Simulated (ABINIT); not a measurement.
**G0W0 calculation of Si (part 1 of 3)**

The run: G0W0 calculation of Si (Fd-3m, 2 atoms in the cell). Method and program: Kohn-Sham DFT of a periodic cell, LDA, PseudoDojo NC SR LDA v0.4.1 standard, G0W0, no spin polarisation (ABINIT 10.8.3).

The structure derives from a Materials Project entry.

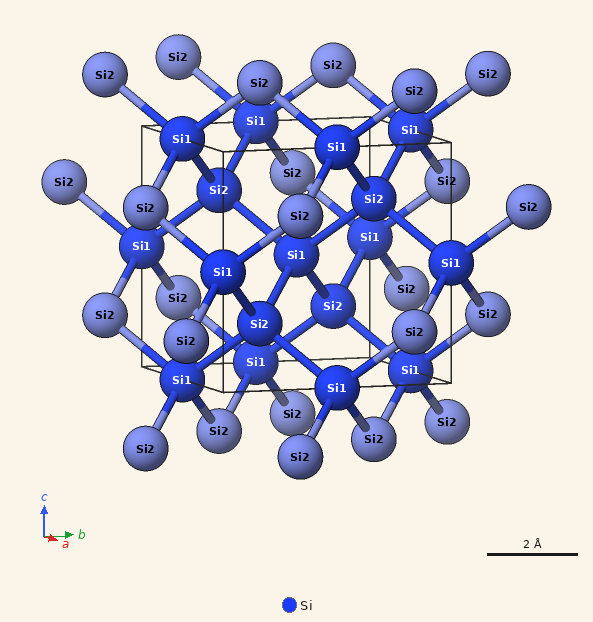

Fig. 1: The structure (ball-and-stick view of the cell 4 times as large as that of the calculation, set on its symmetry axes, seen slightly off an axis; neighbours outside the cell are drawn fainter; atoms are numbered from 1 in the order of the input). An atom can appear more than once, as a periodic image. Near neighbours in the periodic cell (some may lie outside the picture): Si has 4 Si at 2.34 Å.

Input:
```
# Datasets
ndtset 4

# Pseudopotentials
pp_dirpath "./"
pseudos "Si.upf"

# Structure
acell 7.2099075945 7.2099075945 7.2099075945
rprim
     0.0000000000     0.7071067812     0.7071067812
     0.7071067812     0.0000000000     0.7071067812
     0.7071067812     0.7071067812     0.0000000000
ntypat 1
znucl 14
natom 2
typat 1 1
chkprim 0
chksymtnons 0
tolsym 1.0e-6
xred
            1/2            1/2            1/2
            3/4            3/4            3/4

# Plane-wave basis
ecut 16.0
ecutsm 0.5

# k points
kptopt 1
ngkpt 6 6 6
nshiftk 1
shiftk 0.0 0.0 0.0
istwfk *1

# Exchange and correlation
ixc 7

# Bands and occupations
occopt 1

# SCF cycle
nstep 80
diemac 6.0

# Output
iomode 3
prteig 0
prtebands 0

# Dataset 1: ground state
nband1 4
tolvrs1 1.0e-12
prtden1 1
prtwf1 0

# Dataset 2: empty bands at fixed density
iscf2 -2
getden2 1
nband2 48
nbdbuf2 4
tolwfr2 1.0e-12
nstep2 120
prtden2 0

# Dataset 3: screening
optdriver3 3
getwfk3 2
nband3 44
ecuteps3 4.0
ecutwfn3 16.0
inclvkb3 2
gwcalctyp3 2
nfreqim3 8
nfreqre3 24
freqremax3 30.0 eV

# Dataset 4: self-energy
optdriver4 4
getwfk4 2
nband4 44
ecuteps4 4.0
ecutsigx4 16.0
ecutwfn4 16.0
symsigma4 1
getscr4 3
gwcalctyp4 2
gw_qprange4 0
```

Launch command:
```bash
abinit run.abi > log 2>&1
```

The program's output:
```
.Version 10.8.3 of ABINIT
 DATASET    1 : space group Fd -3 m (#227); Bravais cF (face-center cubic)
================================================================================
 Values of the parameters that define the memory need for DATASET  1.
     intxc =       0    ionmov =       0      iscf =       7    lmnmax =       6
     lnmax =       6     mgfft =      27  mpssoang =       3    mqgrid =    3001
     natom =       2  nloc_mem =       1    nspden =       1   nspinor =       1
    nsppol =       1      nsym =      48    n1xccc =    2501    ntypat =       1
    occopt =       1   xclevel =       1
       mpw =         869          nfft =       19683          nkpt =          16
================================================================================
================================================================================

 DATASET    2 : space group Fd -3 m (#227); Bravais cF (face-center cubic)
================================================================================
 Values of the parameters that define the memory need for DATASET  2.
     intxc =       0    ionmov =       0      iscf =      -2    lmnmax =       6
     lnmax =       6     mgfft =      27  mpssoang =       3    mqgrid =    3001
     natom =       2  nloc_mem =       1    nspden =       1   nspinor =       1
    nsppol =       1      nsym =      48    n1xccc =    2501    ntypat =       1
    occopt =       1   xclevel =       1
       mpw =         869          nfft =       19683          nkpt =          16
================================================================================
================================================================================

 DATASET    3 : space group Fd -3 m (#227); Bravais cF (face-center cubic)
================================================================================
 Values of the parameters that define the memory need for DATASET  3.
     intxc =       0    ionmov =       0      iscf =       7    lmnmax =       6
     lnmax =       6     mgfft =      27  mpssoang =       3    mqgrid =    3001
     natom =       2  nloc_mem =       1    nspden =       1   nspinor =       1
    nsppol =       1      nsym =      48    n1xccc =    2501    ntypat =       1
    occopt =       1   xclevel =       1
       mpw =         869          nfft =       19683          nkpt =          16
================================================================================
================================================================================

 DATASET    4 : space group Fd -3 m (#227); Bravais cF (face-center cubic)
================================================================================
 Values of the parameters that define the memory need for DATASET  4.
     intxc =       0    ionmov =       0      iscf =       7    lmnmax =       6
     lnmax =       6     mgfft =      27  mpssoang =       3    mqgrid =    3001
     natom =       2  nloc_mem =       1    nspden =       1   nspinor =       1
    nsppol =       1      nsym =      48    n1xccc =    2501    ntypat =       1
    occopt =       1   xclevel =       1
       mpw =         869          nfft =       19683          nkpt =          16
================================================================================
================================================================================

--------------------------------------------------------------------------------
------------- Echo of variables that govern the present computation ------------
--------------------------------------------------------------------------------
 -outvars: echo values of preprocessed input variables --------
            acell      7.2099075945E+00  7.2099075945E+00  7.2099075945E+00 Bohr
              amu      2.80855000E+01
          chkprim           0
      chksymtnons           0
           diemac      6.00000000E+00
             ecut      1.60000000E+01 Hartree
          ecuteps1     0.00000000E+00 Hartree
          ecuteps2     0.00000000E+00 Hartree
          ecuteps3     4.00000000E+00 Hartree
          ecuteps4     4.00000000E+00 Hartree
         ecutsigx1     0.00000000E+00 Hartree
         ecutsigx2     0.00000000E+00 Hartree
         ecutsigx3     0.00000000E+00 Hartree
         ecutsigx4     1.60000000E+01 Hartree
           ecutsm      5.00000000E-01 Hartree
          ecutwfn1     0.00000000E+00 Hartree
          ecutwfn2     0.00000000E+00 Hartree
          ecutwfn3     1.60000000E+01 Hartree
          ecutwfn4     1.60000000E+01 Hartree
        freqremax1     0.00000000E+00 Hartree
        freqremax2     0.00000000E+00 Hartree
        freqremax3     1.10247967E+00 Hartree
        freqremax4     0.00000000E+00 Hartree
           getden1          0
           getden2          1
           getden3          0
           getden4          0
           getscr1          0
           getscr2          0
           getscr3          0
           getscr4          3
           getwfk1          0
           getwfk2          0
           getwfk3          2
           getwfk4          2
        gwcalctyp1          0
        gwcalctyp2          0
        gwcalctyp3          2
        gwcalctyp4          2
             iscf1          7
             iscf2         -2
             iscf3          7
             iscf4          7
              ixc           7
           jdtset        1    2    3    4
         kptrlatt        6    0    0      0    6    0      0    0    6
          kptrlen      4.32594456E+01
            natom           2
            nband1          4
            nband2         48
            nband3         44
            nband4         44
           nbdbuf1          0
           nbdbuf2          4
           nbdbuf3          0
           nbdbuf4          0
           ndtset           4
          nfreqim1         -1
          nfreqim2         -1
          nfreqim3          8
          nfreqim4         -1
          nfreqre1         -1
          nfreqre2         -1
          nfreqre3         24
          nfreqre4         -1
            ngfft          27      27      27
             nkpt          16
           npweps1          0
           npweps2          0
           npweps3        113
           npweps4        113
          npwsigx1          0
          npwsigx2          0
          npwsigx3          0
          npwsigx4        869
            nstep1         80
            nstep2        120
            nstep3         80
            nstep4         80
             nsym          48
           ntypat           1
        optdriver1          0
        optdriver2          0
        optdriver3          3
        optdriver4          4
           prtden1          1
           prtden2          0
           prtden3          1
           prtden4          1
        prtebands           0
           prteig           0
            prtwf1          0
            prtwf2          1
            prtwf3          1
            prtwf4          1
            rprim      0.0000000000E+00  7.0710678120E-01  7.0710678120E-01
                       7.0710678120E-01  0.0000000000E+00  7.0710678120E-01
                       7.0710678120E-01  7.0710678120E-01  0.0000000000E+00
          spgroup         227
           tolsym      1.00000000E-06
           tolvrs1     1.00000000E-12
           tolvrs2     0.00000000E+00
           tolvrs3     0.00000000E+00
           tolvrs4     0.00000000E+00
           tolwfr1     0.00000000E+00
           tolwfr2     1.00000000E-12
           tolwfr3     0.00000000E+00
           tolwfr4     0.00000000E+00
            typat      1  1
           xangst      2.6978377882E+00  2.6978377882E+00  2.6978377882E+00
                       4.0467566824E+00  4.0467566824E+00  4.0467566824E+00
            xcart      5.0981745519E+00  5.0981745519E+00  5.0981745519E+00
                       7.6472618278E+00  7.6472618278E+00  7.6472618278E+00
             xred      5.0000000000E-01  5.0000000000E-01  5.0000000000E-01
                       7.5000000000E-01  7.5000000000E-01  7.5000000000E-01
            znucl       14.00000

================================================================================

 chkinp: Checking input parameters for consistency, jdtset=   1.

 chkinp: Checking input parameters for consistency, jdtset=   2.

 chkinp: Checking input parameters for consistency, jdtset=   3.

 chkinp: Checking input parameters for consistency, jdtset=   4.

================================================================================
== DATASET  1 ==================================================================

--- !DatasetInfo
iteration_state: {dtset: 1, }
dimensions: {natom: 2, nkpt: 16, mband: 4, nsppol: 1, nspinor: 1, nspden: 1, mpw: 869, }
cutoff_energies: {ecut:  16.0, pawecutdg:  -1.0, }
electrons: {nelect:   8.00000000E+00, charge:   0.00000000E+00, occopt:   1.00000000E+00, tsmear:   1.00000000E-02, }
meta: {optdriver: 0, ionmov: 0, optcell: 0, iscf: 7, paral_kgb: 0, }
...

 Exchange-correlation functional for the present dataset will be:
  LDA: Perdew-Wang 92 LSD fit to Ceperley-Alder data - ixc=7
  J.P.Perdew and Y.Wang, PRB 45, 13244 (1992)

 Real(R)+Recip(G) space primitive vectors, cartesian coordinates (Bohr,Bohr^-1):
 R(1)=  0.0000000  5.0981746  5.0981746  G(1)= -0.0980743  0.0980743  0.0980743
 R(2)=  5.0981746  0.0000000  5.0981746  G(2)=  0.0980743 -0.0980743  0.0980743
 R(3)=  5.0981746  5.0981746  0.0000000  G(3)=  0.0980743  0.0980743 -0.0980743
 Unit cell volume ucvol=  2.6501722E+02 bohr^3
 Angles (23,13,12)=  6.00000000E+01  6.00000000E+01  6.00000000E+01 degrees

 getcut: wavevector=  0.0000  0.0000  0.0000  ngfft=  27  27  27
         ecut(hartree)=     16.000   => boxcut(ratio)=   2.00567

--- Pseudopotential description ------------------------------------------------
- pspini: atom type   1  psp file is ./Si.upf
  14.00000   4.00000  180309                  znucl, zion, pspdat
12 -1012 2 -1 1510                            pspcod,pspxc,lmax,lloc,mmax
     nproj     2     2     2

   1.06720633E+02                                ecore*ucvol(ha*bohr**3)
--------------------------------------------------------------------------------

================================================================================

--- !BeginCycle
iteration_state: {dtset: 1, }
solver: {iscf: 7, nstep: 80, nline: 4, wfoptalg: 0, }
tolerances: {tolvrs: 1.00E-12, }
...

     iter   Etot(hartree)      deltaE(h)  residm     vres2
 ETOT  1  -8.5173040806660    -8.517E+00 2.826E-02 8.849E+00
 ETOT  2  -8.5243939235414    -7.090E-03 3.193E-06 7.602E-02
 ETOT  3  -8.5244087509565    -1.483E-05 9.121E-08 1.683E-03
 ETOT  4  -8.5244089754343    -2.245E-07 1.373E-09 1.056E-05
 ETOT  5  -8.5244089769274    -1.493E-09 1.555E-11 1.286E-08
 ETOT  6  -8.5244089769317    -4.249E-12 1.880E-13 1.379E-10
 ETOT  7  -8.5244089769318    -1.013E-13 2.900E-15 9.676E-13

 At SCF step    7       vres2   =  9.68E-13 < tolvrs=  1.00E-12 =>converged.

 Cartesian components of stress tensor (hartree/bohr^3)
  sigma(1 1)=  1.88279901E-08  sigma(3 2)=  0.00000000E+00
  sigma(2 2)=  1.88279901E-08  sigma(3 1)=  0.00000000E+00
  sigma(3 3)=  1.88279901E-08  sigma(2 1)=  0.00000000E+00

--- !ResultsGS
iteration_state: {dtset: 1, }
comment   : Summary of ground state results
lattice_vectors:
- [  0.0000000,   5.0981746,   5.0981746, ]
- [  5.0981746,   0.0000000,   5.0981746, ]
- [  5.0981746,   5.0981746,   0.0000000, ]
lattice_lengths: [   7.20991,    7.20991,    7.20991, ]
lattice_angles: [ 60.000,  60.000,  60.000, ] # degrees, (23, 13, 12)
lattice_volume:   2.6501722E+02
convergence: {deltae: -1.013E-13, res2:  9.676E-13, residm:  2.900E-15, diffor: null, }
etotal    :  -8.52440898E+00
entropy   :   0.00000000E+00
fermie    :   1.79234885E-01
cartesian_stress_tensor: # hartree/bohr^3
- [  1.88279901E-08,   0.00000000E+00,   0.00000000E+00, ]
- [  0.00000000E+00,   1.88279901E-08,   0.00000000E+00, ]
- [  0.00000000E+00,   0.00000000E+00,   1.88279901E-08, ]
pressure_GPa:  -5.5394E-04
xred      :
- [  5.0000E-01,   5.0000E-01,   5.0000E-01, Si]
- [  7.5000E-01,   7.5000E-01,   7.5000E-01, Si]
cartesian_forces: # hartree/bohr
- [ -0.00000000E+00,  -0.00000000E+00,  -0.00000000E+00, ]
- [ -0.00000000E+00,  -0.00000000E+00,  -0.00000000E+00, ]
force_length_stats: {min:   0.00000000E+00, max:   0.00000000E+00, mean:   0.00000000E+00, }
...

 Integrated electronic density in atomic spheres:
 ------------------------------------------------
 Atom  Sphere_radius  Integrated_density
    1        2.00000          1.78553486
    2        2.00000          1.78663690
================================================================================

 ----iterations are completed or convergence reached----

 Mean square residual over all n,k,spin=   29.086E-17; max=  28.996E-16
 reduced coordinates (array xred) for    2 atoms
       0.500000000000      0.500000000000      0.500000000000
       0.750000000000      0.750000000000      0.750000000000
 rms dE/dt=  0.0000E+00; max dE/dt=  0.0000E+00; dE/dt below (all hartree)
    1       0.000000000000      0.000000000000      0.000000000000
    2       0.000000000000      0.000000000000      0.000000000000

 cartesian coordinates (angstrom) at end:
    1      2.69783778823891     2.69783778823891     2.69783778823891
    2      4.04675668235836     4.04675668235836     4.04675668235836

 cartesian forces (hartree/bohr) at end:
    1     -0.00000000000000    -0.00000000000000    -0.00000000000000
    2     -0.00000000000000    -0.00000000000000    -0.00000000000000
 frms,max,avg= 0.0000000E+00 0.0000000E+00   0.000E+00  0.000E+00  0.000E+00 h/b

 cartesian forces (eV/Angstrom) at end:
    1     -0.00000000000000    -0.00000000000000    -0.00000000000000
    2     -0.00000000000000    -0.00000000000000    -0.00000000000000
 frms,max,avg= 0.0000000E+00 0.0000000E+00   0.000E+00  0.000E+00  0.000E+00 e/A
 length scales=  7.209907594500  7.209907594500  7.209907594500 bohr
              =  3.815318789138  3.815318789138  3.815318789138 angstroms
 Fermi (or HOMO) energy (hartree) =   0.17923   Average Vxc (hartree)=  -0.34962
 Eigenvalues (hartree) for nkpt=  16  k points:
 kpt#   1, nband=  4, wtk=  0.00463, kpt=  0.0000  0.0000  0.0000 (reduced coord)
  -0.26530    0.17923    0.17923    0.17923
 prteigrs : prtvol=0 or 1, do not print more k-points.

--- !EnergyTerms
iteration_state     : {dtset: 1, }
comment             : Components of total free energy in Hartree
kinetic             :  3.10701631792485E+00
hartree             :  5.41609227752318E-01
xc                  : -3.11095021010447E+00
Ewald energy        : -8.45290484161730E+00
psp_core            :  4.02693199533780E-01
local_psp           : -2.32922989030456E+00
non_local_psp       :  1.31735721988362E+00
total_energy        : -8.52440897693176E+00
total_energy_eV     : -2.31960985189998E+02
band_energy         : -7.33095001314897E-02
...

 Cartesian components of stress tensor (hartree/bohr^3)
  sigma(1 1)=  1.88279901E-08  sigma(3 2)=  0.00000000E+00
  sigma(2 2)=  1.88279901E-08  sigma(3 1)=  0.00000000E+00
  sigma(3 3)=  1.88279901E-08  sigma(2 1)=  0.00000000E+00

-Cartesian components of stress tensor (GPa)         [Pressure= -5.5394E-04 GPa]
- sigma(1 1)=  5.53938592E-04  sigma(3 2)=  0.00000000E+00
- sigma(2 2)=  5.53938592E-04  sigma(3 1)=  0.00000000E+00
- sigma(3 3)=  5.53938592E-04  sigma(2 1)=  0.00000000E+00

================================================================================
== DATASET  2 ==================================================================

--- !DatasetInfo
iteration_state: {dtset: 2, }
dimensions: {natom: 2, nkpt: 16, mband: 48, nsppol: 1, nspinor: 1, nspden: 1, mpw: 869, }
cutoff_energies: {ecut:  16.0, pawecutdg:  -1.0, }
electrons: {nelect:   8.00000000E+00, charge:   0.00000000E+00, occopt:   1.00000000E+00, tsmear:   1.00000000E-02, }
meta: {optdriver: 0, ionmov: 0, optcell: 0, iscf: -2, paral_kgb: 0, }
...

 mkfilename : getden/=0, take file _DEN from output of DATASET   1.

 Exchange-correlation functional for the present dataset will be:
  LDA: Perdew-Wang 92 LSD fit to Ceperley-Alder data - ixc=7
  J.P.Perdew and Y.Wang, PRB 45, 13244 (1992)
```

Time and hardware: the ABINIT run behind this (2 atoms in its input) took 4.2 min of wall time on one thread of Intel Xeon Platinum 8259CL (Skylake/Cascade Lake). The host was shared with other jobs.
